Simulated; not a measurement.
**Run report: CrH8O4 (charge +2), single-point calculation**

System: CrH8O4, charge +2, multiplicity 3.
Method: UKS PBE0-D4/def2-TZVP.

The geometry comes from this level: B3LYP-D4/def2-SVP.

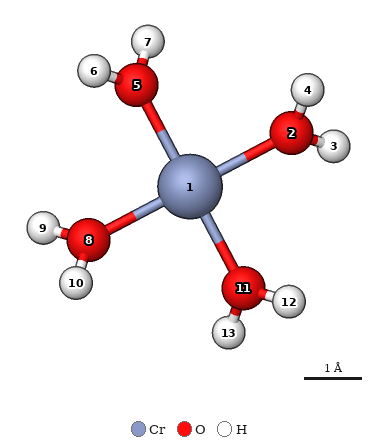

**Figure 1.** The structure as given in the input (ball-and-stick view, seen at a tilt; atoms are numbered from 1 in the order of the input). Sticks mark near contacts.

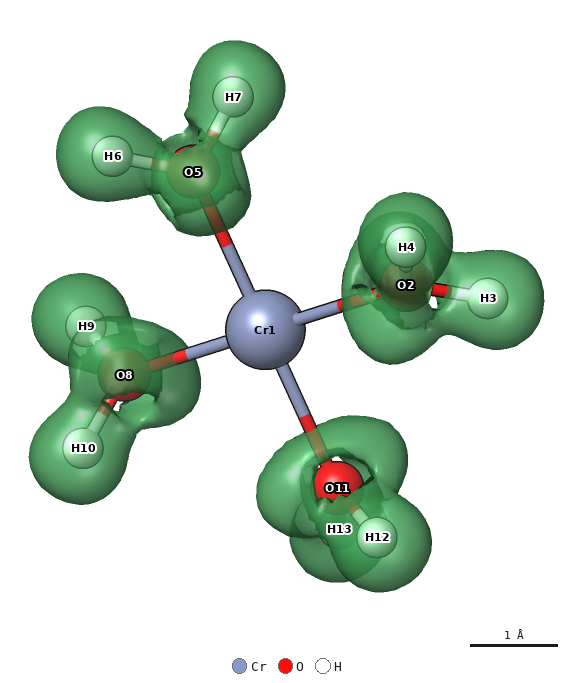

**Figure 2.** Isosurface of the electron localisation function at 0.8 (green), seen at a tilt. Core shells and regions of very low density are left out. Values along the shortest contacts: Cr–O (2.03 Å): the ELF peaks at about 0.90 in the valence shell of O, 0.6 Å from its nucleus, and is about 0.10 at the midpoint. O–H (0.98 Å): the ELF climbs to about 1 towards the hydrogen, as it does in any bond to H; a covalent bond by its length.

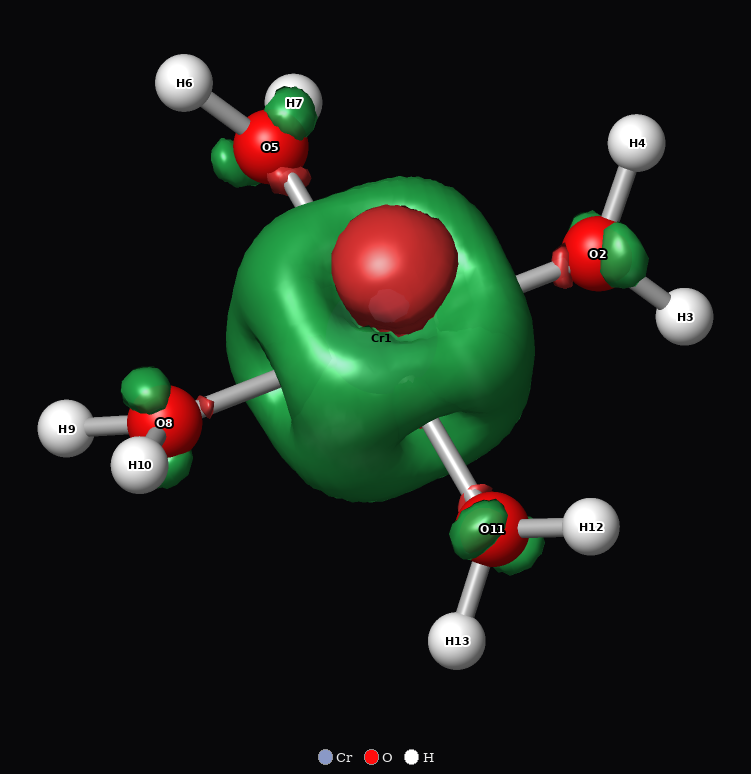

**Figure 3.** Isosurfaces of the spin density at +0.03 (green) and −0.03 e/Å³ (red), seen at a tilt. The unpaired spin (2 electrons) lies mostly on Cr1 (about 1.8), in electrons by Hirshfeld's partition.

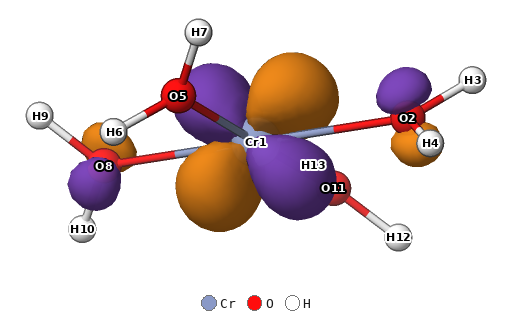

**Figure 4.** The HOMO−1 (α) at ±0.2 Å⁻³ᐟ² (orange and purple are the two phases), seen from the side. Its weight (Hirshfeld) is mainly on Cr1 (85 %). Its energy is −17.18 eV.

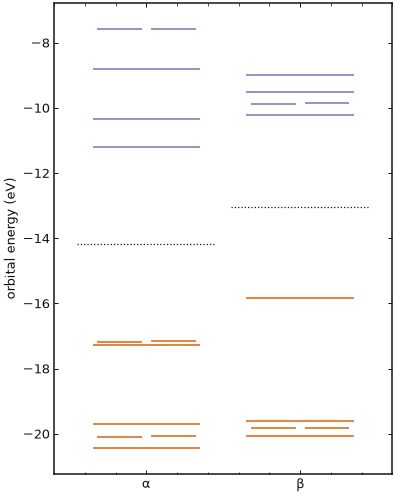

**Figure 5.** Orbital energies near the frontier for α and β spins; the dotted line parts filled from empty levels, and levels within 0.02 eV of each other stand side by side. α: highest filled −17.16 eV, lowest empty −11.18 eV, 5.98 eV apart; β: highest filled −15.85 eV, lowest empty −10.21 eV, 5.64 eV apart.

The input that produced these results follows, with the program's output.

**The input**
```yaml
crystal:
  periodic: [false, false, false]
  atoms:
    - {symbol: Cr, position_ang: [0.001118, 0.000295, 0.000712]}
    - {symbol: O, position_ang: [0.459245, -0.736139, 1.840672]}
    - {symbol: H, position_ang: [0.219504, -1.615110, 2.188183]}
    - {symbol: H, position_ang: [0.945096, -0.270543, 2.546400]}
    - {symbol: O, position_ang: [1.897705, 0.708302, -0.188712]}
    - {symbol: H, position_ang: [2.158030, 1.579168, -0.541665]}
    - {symbol: H, position_ang: [2.718036, 0.234460, 0.042451]}
    - {symbol: O, position_ang: [-0.456070, 0.734413, -1.840169]}
    - {symbol: H, position_ang: [0.089068, 0.659969, -2.645120]}
    - {symbol: H, position_ang: [-1.263123, 1.224717, -2.083280]}
    - {symbol: O, position_ang: [-1.896425, -0.705344, 0.190612]}
    - {symbol: H, position_ang: [-2.457671, -0.649751, 0.985950]}
    - {symbol: H, position_ang: [-2.414504, -1.164418, -0.496045]}
basis:
  gaussian: {orbitals: def2-TZVP, initial_orbitals: start.molden}
total_charge: 2
magnetization: {spin_polarized: true, initial_magnetization: 2}
hamiltonian: {xc: pbe0, dispersion: d4}
scf: {omitted_lower_state_checks: [starts]}
output: {orbitals: {seedname: orbitals}}
```

Run as:
```bash
dft run in.yaml --threads 4 --pin off --events-out ev --progress --plain --max-ram 8704MiB
```

**Log**
```
Functional definition: PBE0
  name "PBE0"
  cite "Adamo & Barone, J. Chem. Phys. 110, 6158 (1999) doi:10.1063/1.478522"
  cite "Perdew, Burke & Ernzerhof, Phys. Rev. Lett. 77, 3865 (1996) doi:10.1103/PhysRevLett.77.3865"
  parent pbe
  parameter a = 0.25
  parameter kappa = 0.804
  parameter beta = 0.06672455060314922
  exchange = (1 - a)*pbe_x(kappa = kappa, mu = beta*pi^2/3) + a*exact_x
  correlation = pbe_c(beta = beta)
these checks for a lower state are left out or cut short: starts
1445 factors; their error is unknown
mean field evaluation 1: about -36709.8461 eV, gradient 1.3e2 eV
mean field evaluation 2: about -36714.4580 eV, gradient 5.2e0 eV
mean field evaluation 4: about -36714.8100 eV, gradient 4.1e-1 eV
mean field evaluation 8: about -36714.8109 eV, gradient 9.8e-5 eV
mean field -36714.81094666 eV, -1349.2444160972 hartree, gradient 5.6e-6 eV, S^2 3.002654; 0 other end points of the search recorded, 0 dependent functions left out
reference -36714.81098082 eV, -1349.2444173523 hartree; 32, 30 occupied and 185, 187 virtual orbitals, 1445 factors
Total energy: -36714.96819746 eV, -1349.2501949572 hartree
Checks for a lower state left out: starts
```

**Results in brief**

```tsv
quantity	value
outcome	converged
total energy	−36714.9682 eV
mean-field energy	−36714.8110 eV
dispersion energy	−0.1572 eV
⟨S²⟩	3.003
SCF solution under orbital rotations	stable
HOMO (either spin)	−15.85 eV
LUMO (either spin)	−11.18 eV
hardware	4 threads of Intel Xeon, 11 GiB of memory available, shared host
wall time	9.5 s (CPU time 36 s)
peak memory	1.1 GiB
```

A multiply charged ion in the gas phase: its levels are not those in solution or in a crystal. ⟨S²⟩ is 3.00 against 2.00 for a pure state: the solution is spin-contaminated.
